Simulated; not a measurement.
# GdClO: which magnetic order is lowest

Wanted: the moments of GdClO and the energy of each order that was tried.

Method: LDA with U = 7.8 eV on Gd f; plane-wave spin-polarised DFT, collinear, default PAW files, self-consistent single point.

**1. Starting point**

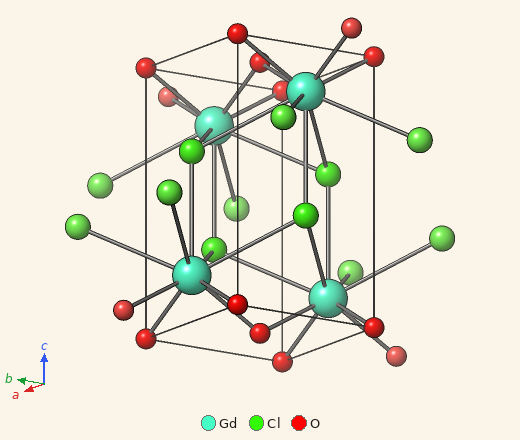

Start, viewed from a free direction; gadolinium teal, chlorine green, oxygen red. Some periodic images of atoms are drawn too.

Coordinates:

```cif
data_structure
_symmetry_space_group_name_H-M 'P4/nmm:1'
_symmetry_Int_Tables_number 129
_cell_length_a 3.9428
_cell_length_b 3.9428
_cell_length_c 6.7180
_cell_angle_alpha 90.000
_cell_angle_beta 90.000
_cell_angle_gamma 90.000
_cell_volume 104.44
loop_
_atom_site_label
_atom_site_type_symbol
_atom_site_symmetry_multiplicity
_atom_site_Wyckoff_symbol
_atom_site_fract_x
_atom_site_fract_y
_atom_site_fract_z
_atom_site_occupancy
Gd1 Gd 2 c 0.00000 0.50000 0.82878 1
Cl1 Cl 2 c 0.50000 0.00000 0.62873 1
O1 O 2 a 0.00000 0.00000 0.00000 1
```

**2. Run 1 (ferro ++)**

The first start has every moment pointing the same way.

Contents of input.yaml:

```yaml
crystal:
  lattice:
    - [3.94284455, 0.0, 0.0]
    - [0.0, 3.94284455, 0.0]
    - [0.0, 0.0, 6.71801687]
  atoms:
    - { symbol: Gd, position: [0.0, 0.5, 0.82878042], spin: 7.0 }
    - { symbol: Gd, position: [0.5, 0.0, 0.17121958], spin: 7.0 }
    - { symbol: Cl, position: [0.5, 0.0, 0.62873015] }
    - { symbol: Cl, position: [0.0, 0.5, 0.37126985] }
    - { symbol: O, position: [0.0, 0.0, 0.0] }
    - { symbol: O, position: [0.5, 0.5, 0.0] }
magnetization:
  spin_polarized: true
kpoints:
  mp_grid: { grid: [6, 6, 4] }
hamiltonian:
  xc: lda
  hubbard:
    sites: [{ species: Gd, l: f, u_eff: 7.8 }]
    projectors: ortho-atomic
scf:
  occupations: { method: fermi_dirac, width: 0.05 }
  lower_state_search: "off"
checkpoint:
  write: ground.run
  compress: false
  write_wavefunctions: false
  write_every: 100000
```

Launch:

```console
$ dft run input.yaml --threads 4 --pin off --max-ram 8192MiB --backend cpu --events-out ev --progress --plain --runs-dir out
```

Numbers of over 12 decimals in the logs are rounded to 6 here.

What it wrote:

```text
Engine: dft, x86_64-unknown-linux-gnu
Pseudopotentials: kind: paw
Pseudopotential: Gd, paw, valence charge 18, recommended cutoff 420 eV (normal), Gd.paw
Pseudopotential: Cl, paw, valence charge 7, recommended cutoff 420 eV (normal), Cl.paw
Pseudopotential: O, paw, valence charge 6, recommended cutoff 420 eV (normal), O.paw
Functional definition: SPW92
  exchange = slater_x
  correlation = pw_c
Crystal: 6 atoms, lattice volume = 104.438 Å³
Basis set: ecut = 420 eV, 2063 PW (Γ)
Bands: 46, of which v1, the nominal top of the filled ones, is band 31 counted from 1 (30 counted from 0)
Symmetry: 16 space group operations
Space group: P4/nmm (ITA 129), of the structure as read, at distance tolerance 4.7e-5 Å
Magnetic group: BNS 129.411 (UNI 1071), of the structure as read, at distance tolerance 4.7e-5 Å
k-points: 30 of 144
Non-local potential: Gd, projectors of the file, l = 0: 3, l = 1: 2, l = 2: 2, l = 3: 3
Non-local potential: Cl, projectors of the file, l = 0: 2, l = 1: 2, l = 2: 2
Non-local potential: O, projectors of the file, l = 0: 2, l = 1: 2, l = 2: 1
PAW form: soft (Blöchl's): semilocal exchange-correlation on the pseudo side does not see the compensation charge
PAW frozen core: Gd, regenerated for the run's functional, and the local potential with it (the file was generated under x = pbe(κ = 0.804, μ = 0.219515), c = pbe(β = 0.066725))
PAW frozen core: Cl, regenerated for the run's functional, and the local potential with it (the file was generated under x = pbe(κ = 0.804, μ = 0.219515), c = pbe(β = 0.066725))
PAW frozen core: O, regenerated for the run's functional, and the local potential with it (the file was generated under x = pbe(κ = 0.804, μ = 0.219515), c = pbe(β = 0.066725))
PAW one-centre angular grid: Gd, 590 points (default); XC on 64 Gauss nodes
PAW one-centre angular grid: Cl, 110 points (default); XC on 64 Gauss nodes
PAW one-centre angular grid: O, 110 points (default); XC on 64 Gauss nodes
Initial density: superposition of atomic densities (chi_scale 0.1, normalization cell, long waves kept (reshape's long-wave potential 0.05 eV rms))
Starting moments: Σ|m| = 14 μB on 2 of 6 sites
Initial wavefunctions: pseudopotential atomic-orbital guess
Functional: x = slater, c = lda
SCF iter   1: F=—  HF=-21462.144370 eV  |F-HF|=—  |Δ(HF+E_count)|=         —  Δρ=2.15e-1 (↑2.13e-1 ↓2.15e-1)  dr2=1.35e1  dr2_m=4.28e1  M=14.000 μB ∫|m|=14.650 μB  β_m=1.00  ethr=3.10e-3  ⟨swp⟩=5.5  Hψ=9450  notcnv=0
preconditioner: auto → Resta (q_TF=auto, 2.501 Å⁻¹)  ε∞=5.4  [insulator: Δε(μ)=0.515 eV  Ē_g=13.237 eV  σ=0.050 eV  W_gap=0.95  n_scr=36 (ndim 8)  ℏωp=27.7 eV  f_vac=0.000  D(μ)=0.04/eV (n_scr^D=0)  ε∞_Penn≈5.4]
spin=Collinear: Resta preconditioning applied to the charge; magnetization (m = ρ↑ − ρ↓) channel mixes plain (no charge-response kernel on spin).
SCF iter   2: F=—  HF=-21453.954985 eV  |F-HF|=—  |Δ(HF+E_count)|=    8.19e0  Δρ=2.79e-2 (↑2.68e-2 ↓2.79e-2)  dr2=3.85e0  dr2_m=3.47e-1  M=14.000 μB ∫|m|=14.407 μB  β_m=1.00  ethr=3.10e-3  ⟨swp⟩=3.0  Hψ=6355  notcnv=0  defer=144
SCF iter   3: F=—  HF=-21459.345400 eV  |F-HF|=—  |Δ(HF+E_count)|=    5.39e0  Δρ=1.12e-2 (↑1.12e-2 ↓8.54e-3)  dr2=7.61e-1  dr2_m=6.91e-3  M=14.000 μB ∫|m|=14.300 μB  β_m=1.00  ethr=3.10e-3  ⟨swp⟩=3.5  Hψ=6212  notcnv=0  defer=295
SCF iter   4: F=—  HF=-21462.497309 eV  |F-HF|=—  |Δ(HF+E_count)|=    3.15e0  Δρ=6.38e-3 (↑6.38e-3 ↓5.24e-3)  dr2=1.42e-1  dr2_m=1.65e-3  M=14.000 μB ∫|m|=14.270 μB  β_m=1.00  ethr=1.23e-3  ⟨swp⟩=4.2  Hψ=6469  notcnv=0  defer=232
SCF iter   5: F=—  HF=-21464.046841 eV  |F-HF|=—  |Δ(HF+E_count)|=    1.55e0  Δρ=4.17e-3 (↑4.17e-3 ↓3.04e-3)  dr2=3.91e-2  dr2_m=1.44e-3  M=14.000 μB ∫|m|=14.265 μB  β_m=0.30  ethr=2.29e-4  ⟨swp⟩=4.0  Hψ=6387  notcnv=0  defer=232
Mixer restart at iter 5: flushing history
spin-set hold released at iteration 5 (site moments contracting): the magnetisation degrees of freedom join the quasi-Newton model from the next iteration; the mixer history was flushed
SCF iter   6: F=—  HF=-21464.776327 eV  |F-HF|=—  |Δ(HF+E_count)|=   7.29e-1  Δρ=3.04e-3 (↑3.04e-3 ↓2.14e-3)  dr2=1.57e-2  dr2_m=1.58e-3  M=14.000 μB ∫|m|=14.262 μB  β_m=0.65  ethr=6.30e-5  ⟨swp⟩=2.9  Hψ=4861  notcnv=0  defer=232
SCF iter   7: F=—  HF=-21465.501803 eV  |F-HF|=—  |Δ(HF+E_count)|=   7.25e-1  Δρ=1.78e-3 (↑1.78e-3 ↓8.84e-4)  dr2=3.12e-3  dr2_m=1.08e-3  M=14.000 μB ∫|m|=14.254 μB  β_m=0.59  ethr=2.52e-5  ⟨swp⟩=3.5  Hψ=6178  notcnv=0  defer=229
SCF iter   8: F=—  HF=-21465.500220 eV  |F-HF|=—  |Δ(HF+E_count)|=   1.58e-3  Δρ=5.48e-4 (↑5.16e-4 ↓5.48e-4)  dr2=2.82e-4  dr2_m=1.93e-4  M=14.000 μB ∫|m|=14.256 μB  β_m=0.63  ethr=5.04e-6  ⟨swp⟩=2.6  Hψ=5692  notcnv=0  defer=219
SCF iter   9: F=—  HF=-21465.500343 eV  |F-HF|=—  |Δ(HF+E_count)|=   1.23e-4  Δρ=2.18e-4 (↑2.18e-4 ↓2.15e-4)  dr2=4.82e-5  dr2_m=3.47e-5  M=14.000 μB ∫|m|=14.256 μB  β_m=0.78  ethr=4.54e-7  ⟨swp⟩=2.1  Hψ=4154  notcnv=0  defer=216
SCF iter  10: F=—  HF=-21465.500378 eV  |F-HF|=—  |Δ(HF+E_count)|=   3.47e-5  Δρ=1.25e-4 (↑1.25e-4 ↓8.59e-5)  dr2=2.74e-5  dr2_m=2.75e-6  M=14.000 μB ∫|m|=14.256 μB  β_m=0.65  ethr=7.77e-8  ⟨swp⟩=2.0  Hψ=4192  notcnv=0  defer=216
SCF iter  11: F=—  HF=-21465.500370 eV  |F-HF|=—  |Δ(HF+E_count)|=   8.02e-6  Δρ=1.89e-5 (↑1.89e-5 ↓1.63e-5)  dr2=2.05e-6  dr2_m=2.21e-8  M=14.000 μB ∫|m|=14.256 μB  β_m=0.83  ethr=4.42e-8  ⟨swp⟩=2.0  Hψ=4167  notcnv=0  defer=216
SCF iter  12: F=-21465.500370 eV  HF=-21465.500370 eV  |F-HF|=4.45e-8  |Δ(HF+E_count)|=   2.84e-8  Δρ=2.78e-6 (↑2.78e-6 ↓2.26e-6)  dr2=6.29e-8  dr2_m=1.09e-9  M=14.000 μB ∫|m|=14.257 μB  ethr=1.61e-10  ⟨swp⟩=1.7  Hψ=7942  notcnv=0
SCF 1 converged in 12 iterations: F = -21465.500370 eV  dr2 = 6.29e-8
  greatest PAW one-centre occupation: 0.998 electrons in one spin orbital (limit 2), on the Gd atom at site 1 (counted from 0), in its partial waves of l = 0
SCF converged after 12 iterations
Magnetization: 14.0000 μB (38.0000 up, 24.0000 down)
Absolute magnetization: 14.2565 μB (∫|ρ↑−ρ↓|, with the PAW one-centre terms)
Spin contamination: 0.0148 ħ² per cell (⟨S²⟩ above its minimum at these occupations)
Per-site moments (μB) at R_I (Å): [(6.853909, 0.941512), (6.853909, 0.941512), (-0.015663, 1.267845), (-0.015663, 1.267845), (-0.041952, 0.941512), (-0.041952, 0.941512)]
Free energy (F): -21465.500370 eV
Harris-Foulkes:  -21465.500370 eV  (|F-HF|=4.45e-8)
Internal energy: -21465.500370 eV  (E = F + TS)
E sigma→0 (E₀):  -21465.500370 eV
Fermi energy:    11.261525 eV
--- Per-component energies (eV) ---
  E_band       = -92.034017
  E_kinetic    = 1482.195059
  E_local      = -5941.038546  (includes V_loc(G=0)·N_el)
  E_nonlocal   = 745.326862
  E_hartree    = 2450.192662
  E_xc         = -824.289938
  E_vxc        = -940.500059  (∫ρ·V_xc dr)
  E_hubbard    = 0.439405  (on-site DFT+U / exact-exchange correction)
  E_vhub       = -54.041774  (the Hubbard potential's part of the band-sum identity)
  E_paw        = -14033.603144  (= ΣΔE_a)
  E_vpaw       = -284.350812  (= ΣTr[D̂ρ^β])
  E_aug_tail   = 0.005158  (compensation charges beyond the density's cutoff)
  E_ewald      = -5347.860780
  E_core_change = 3.132893  (= ΣΔE_core)
  E_smearing   = -0.000000  (= −TS)
  E_closure    = 0.000000  (closes the sum)
  Σ components = -21465.500370   (vs F -21465.500370, Δ=0.00e0)
Occupation matrices written to <dir>
```

Run time: 6.4 s. Hardware: 4 threads of AMD EPYC 7B13 (Zen 3), shared host; peak memory 0.65 GiB; 18 s of CPU time.

Site moment by atom:

```csv
atom,site moment (μB)
Gd1,6.85
Gd2,6.85
Cl3,-0.02
Cl4,-0.02
O5,-0.04
O6,-0.04
```

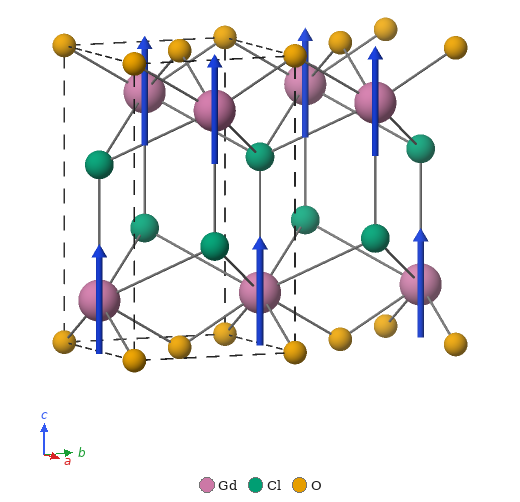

Site moment as arrows, the longest 6.85 μB. Up and down stand for the sign. Arrows give size and sign along the axis of quantisation, drawn up and down the page. 1×2×1 cells are drawn. Some periodic images of atoms are drawn too.

The run ends ferromagnetic, with moments up to 6.85 μB.

**3. Start 2: antiferro +−**

Now an order with opposed moments, at the same cutoff and smearing.

Changes to input.yaml since step 2:

```diff
@@ -7,3 +7,3 @@
     - { symbol: Gd, position: [0.0, 0.5, 0.82878042], spin: 7.0 }
-    - { symbol: Gd, position: [0.5, 0.0, 0.17121958], spin: 7.0 }
+    - { symbol: Gd, position: [0.5, 0.0, 0.17121958], spin: -7.0 }
     - { symbol: Cl, position: [0.5, 0.0, 0.62873015] }
```

What it wrote:

```text
[...]
Crystal: 6 atoms, lattice volume = 104.438 Å³
Basis set: ecut = 420 eV, 2063 PW (Γ)
Bands: 46, of which v1, the nominal top of the filled ones, is band 31 counted from 1 (30 counted from 0)
Symmetry: 8 space group operations
[...]
k-points: 30 of 144 (time reversal used)
[...]
Starting moments: Σ|m| = 14 μB on 2 of 6 sites
Starting magnetic order: antiferromagnet; an inversion exchanges its spin sublattices: spin-degenerate at every k-point
[...]
SCF iter   1: F=—  HF=-21462.385244 eV  |F-HF|=—  |Δ(HF+E_count)|=         —  Δρ=2.14e-1 (↑2.14e-1 ↓2.14e-1)  dr2=1.34e1  dr2_m=4.29e1  M=-0.000 μB ∫|m|=14.571 μB  β_m=1.00  ethr=3.10e-3  ⟨swp⟩=5.7  Hψ=10072  notcnv=0  defer=2
[...]
SCF iter  12: F=-21465.502873 eV  HF=-21465.502873 eV  |F-HF|=4.17e-8  |Δ(HF+E_count)|=   2.32e-8  Δρ=2.48e-6 (↑2.48e-6 ↓2.48e-6)  dr2=6.36e-8  dr2_m=8.33e-10  M=0.000 μB ∫|m|=14.198 μB  ethr=1.61e-10  ⟨swp⟩=2.2  Hψ=7737  notcnv=0
SCF 1 converged in 12 iterations: F = -21465.502873 eV  dr2 = 6.36e-8
[...]
SCF converged after 12 iterations
Magnetization: 0.0000 μB (31.0000 up, 31.0000 down)
Absolute magnetization: 14.1998 μB (∫|ρ↑−ρ↓|, with the PAW one-centre terms)
[...]
Per-site moments (μB) at R_I (Å): [(6.854890, 0.941512), (-6.854890, 0.941512), (-0.00466356, 1.267845), (0.00466356, 1.267845), (-7.608887331133117e-9, 0.941512), (-7.608887834980396e-9, 0.941512)]
Free energy (F): -21465.502873 eV
[...]
Internal energy: -21465.502873 eV  (E = F + TS)
E sigma→0 (E₀):  -21465.502873 eV
Fermi energy:    11.268149 eV
[...]
Occupation matrices written to <dir>
```

Elapsed: 7.5 s, on 4 threads; peak memory 0.62 GiB.

Site moment by atom:

```csv
atom,site moment (μB)
Gd1,6.85
Gd2,-6.85
Cl3,0.00
Cl4,0.00
O5,0.00
O6,0.00
```

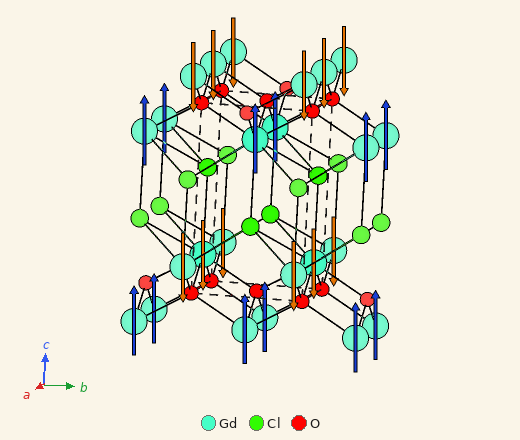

Site moment as arrows, the longest 6.85 μB. Up and down stand for the sign. Arrows give size and sign along the axis of quantisation, drawn up and down the page. The two directions have two colours. Some periodic images of atoms are drawn too.

The run ends antiferromagnetic, with moments up to 6.85 μB, 0.417 meV an atom below the first run in free energy.

**4. Order 3, typed as antiferro q=(0,1/2,0) +−+−**

Wavevectors q are in fractions of the reciprocal vectors of the first cell as typed.

The cell is doubled to 12 atoms to hold this order.

input.yaml, the sections that differ from step 3:

```yaml
crystal:
  lattice:
    - [3.94284455, 0.0, 0.0]
    - [0.0, 7.8856891, 0.0]
    - [0.0, 0.0, 6.71801687]
  atoms:
    - { symbol: Gd, position: [0.0, 0.25, 0.82878042], spin: 7.0 }
    - { symbol: Gd, position: [0.0, 0.75, 0.82878042], spin: -7.0 }
    - { symbol: Gd, position: [0.5, 0.0, 0.17121958], spin: 7.0 }
    - { symbol: Gd, position: [0.5, 0.5, 0.17121958], spin: -7.0 }
    - { symbol: Cl, position: [0.5, 0.0, 0.62873015] }
    - { symbol: Cl, position: [0.5, 0.5, 0.62873015] }
    - { symbol: Cl, position: [0.0, 0.25, 0.37126985] }
    - { symbol: Cl, position: [0.0, 0.75, 0.37126985] }
    - { symbol: O, position: [0.0, 0.0, 0.0] }
    - { symbol: O, position: [0.0, 0.5, 0.0] }
    - { symbol: O, position: [0.5, 0.25, 0.0] }
    - { symbol: O, position: [0.5, 0.75, 0.0] }
kpoints:
  mp_grid: { grid: [6, 3, 4] }
# magnetization, hamiltonian, scf, checkpoint: as in step 3
```

What it wrote:

```text
[...]
Crystal: 12 atoms, lattice volume = 208.877 Å³
Basis set: ecut = 420 eV, 4093 PW (Γ)
Bands: 92, of which v1, the nominal top of the filled ones, is band 62 counted from 1 (61 counted from 0)
Symmetry: 4 space group operations
[...]
k-points: 28 of 72
[...]
Starting moments: Σ|m| = 28 μB on 4 of 12 sites
[...]
Free energy (F): -42931.004573 eV
[...]
Internal energy: -42931.004573 eV  (E = F + TS)
E sigma→0 (E₀):  -42931.004573 eV
Fermi energy:    11.262636 eV
[...]
Occupation matrices written to <dir>
[key lines of the parts left out:]
SCF converged after 13 iterations
Magnetization: 0.0000 μB (62.0000 up, 62.0000 down)
```

Elapsed: 9.7 s, on 4 threads; peak memory 1.4 GiB.

Site moment by atom:

```csv
atom,site moment (μB)
Gd1,6.86
Gd2,-6.86
Gd3,6.86
Gd4,-6.86
Cl5,0.00
Cl6,0.00
Cl7,0.00
Cl8,0.00
O9,-0.02
O10,0.02
O11,-0.02
O12,0.02
```

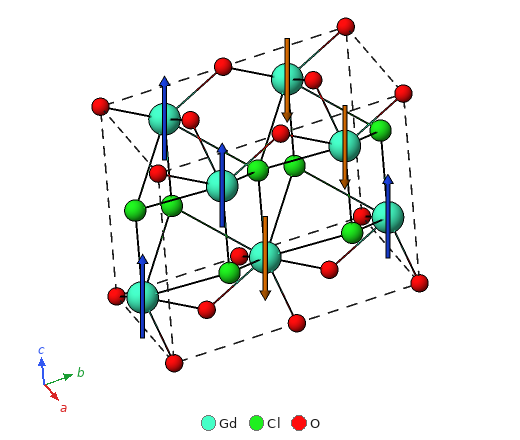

Site moment as arrows, the longest 6.86 μB. Up and down stand for the sign. Arrows give size and sign along the axis of quantisation, drawn up and down the page. The two directions have two colours. Some periodic images of atoms are drawn too.

The run ends antiferromagnetic, with moments up to 6.86 μB, 0.319 meV an atom below the first run in free energy.

**5. Order 4, typed as antiferro q=(0,0,1/2) +−+−**

The density is converged from the given moments; the state reached depends on that start.

The cell is doubled to 12 atoms to hold this order.

This run holds the same structure in another cell (b 7.886 → 3.943 Å, c 6.718 → 13.436 Å).

input.yaml, the sections that differ from step 4:

```yaml
crystal:
  lattice:
    - [3.94284455, 0.0, 0.0]
    - [0.0, 3.94284455, 0.0]
    - [0.0, 0.0, 13.43603374]
  atoms:
    - { symbol: Gd, position: [0.0, 0.5, 0.41439021], spin: 7.0 }
    - { symbol: Gd, position: [0.0, 0.5, 0.91439021], spin: -7.0 }
    - { symbol: Gd, position: [0.5, 0.0, 0.08560979], spin: 7.0 }
    - { symbol: Gd, position: [0.5, 0.0, 0.58560979], spin: -7.0 }
    - { symbol: Cl, position: [0.5, 0.0, 0.314365075] }
    - { symbol: Cl, position: [0.5, 0.0, 0.814365075] }
    - { symbol: Cl, position: [0.0, 0.5, 0.185634925] }
    - { symbol: Cl, position: [0.0, 0.5, 0.685634925] }
    - { symbol: O, position: [0.0, 0.0, 0.0] }
    - { symbol: O, position: [0.0, 0.0, 0.5] }
    - { symbol: O, position: [0.5, 0.5, 0.0] }
    - { symbol: O, position: [0.5, 0.5, 0.5] }
kpoints:
  mp_grid: { grid: [6, 6, 2] }
# magnetization, hamiltonian, scf, checkpoint: as in step 4
```

What it wrote:

```text
[...]
Crystal: 12 atoms, lattice volume = 208.877 Å³
Basis set: ecut = 420 eV, 4109 PW (Γ)
Bands: 92, of which v1, the nominal top of the filled ones, is band 62 counted from 1 (61 counted from 0)
[... 1 set-up line left out ...]
[...]
k-points: 20 of 72
[...]
Starting moments: Σ|m| = 28 μB on 4 of 12 sites
[...]
Free energy (F): -42931.006533 eV
[...]
Internal energy: -42931.006533 eV  (E = F + TS)
E sigma→0 (E₀):  -42931.006533 eV
Fermi energy:    11.267548 eV
[...]
Occupation matrices written to <dir>
[key lines of the parts left out:]
SCF converged after 13 iterations
Magnetization: 0.0000 μB (62.0000 up, 62.0000 down)
```

Run time: 6.4 s. Hardware: 4 threads; peak memory 1.2 GiB.

The run ends antiferromagnetic, with moments up to 6.86 μB, 0.483 meV an atom below the first run in free energy.

**6. Energies of the orders**

Lowest of the starts tried; no proof of the ground state. Ranking, by row:

```csv
typed order,final state,order kept,energy over the lowest (meV an atom),energy (meV a magnetic atom),largest moment (μB),net moment (μB a cell),atoms
"antiferro q=(0,0,1/2) +-+-",antiferromagnetic,yes,0,0,6.855,0,12
antiferro +-,antiferromagnetic,yes,0.066,0.197,6.855,0,6
"antiferro q=(0,1/2,0) +-+-",antiferromagnetic,yes,0.163,0.49,6.855,0,12
ferro ++,ferromagnetic,yes,0.483,1.448,6.854,14,6
```

**7. Against a Heisenberg model**

Couplings from a run on the lowest state (constrained moments), for some of the shells:

```csv
pair,distance (Å),mean J (meV),range within the shell (meV)
Gd–Gd,3.61,-0.182,0
Gd–Gd,3.94,-0.0406,0
Gd–Gd,5.22,0.0280,0
Gd–Gd,5.58,-0.00809,0
Gd–Gd,6.65,0.00219,0
Gd–Gd,6.72,0.0104,0
Gd–Gd,7.64,1.3e-4,0
Gd–Gd,7.79,-0.00224,0
```

With E = −Σ J e·e over ordered pairs, summed pair by pair out to 10.36 Å, the orders cost (meV a magnetic atom):

```csv
typed order,self-consistent,from the couplings
"antiferro q=(0,0,1/2) +-+-",0.0,0.0
antiferro +-,0.2,0.2
"antiferro q=(0,1/2,0) +-+-",0.5,0.6
ferro ++,1.4,1.4
```

**8. Outcome**

```
lowest state found                : antiferromagnetic (typed antiferro q=(0,0,1/2) +−+−)
largest site moment in that state : 6.86 μB
net moment a cell in that state   : 0 μB
next state                        : antiferromagnetic, 0.197 meV a magnetic atom higher
```

What this shows: Of the runs that finished, the antiferromagnetic state from the start «antiferro q=(0,0,1/2) +−+−» lies lowest, with moments up to 6.86 μB, 0.20 meV a magnetic atom below the next, another antiferromagnetic state. The two lowest states lie so close that the mesh, the functional or spin–orbit coupling could swap them. The moments on Gd change by no more than 1 % between the orders, so they keep their size. The couplings rank the orders as the self-consistent runs do; the largest miss is 0.0853 meV, on an order at 0.490 meV.

To bear in mind: Only the starts of this study were tried; further patterns, canted and longer-period orders are not in the ranking. The cell is a computed entry of a database, at its computed volume; whether it is the phase that this substance takes at low temperature was not checked, so the results belong to this structure alone. The program's own search for lower states was off in the run that this rests on. The 4f shell is half filled, so it carries no orbital moment to first order.

[Logs and program files are shortened in this print: banners, set-up blocks, solver, clock and traceback lines can be left out without a mark of their own.]

[Logs are printed without paths, hosts, clocks, repeated set-up lines and the standing remarks that a program may print on its own settings, such as how far it seeks lower states.]

[Hosts, paths, dates, database ids (printed as entryN), source tags and the programs' standing remarks are cut or masked in the printed files.]

[Where a cell is said to come from a database of computed structures, the database is the Materials Project.]
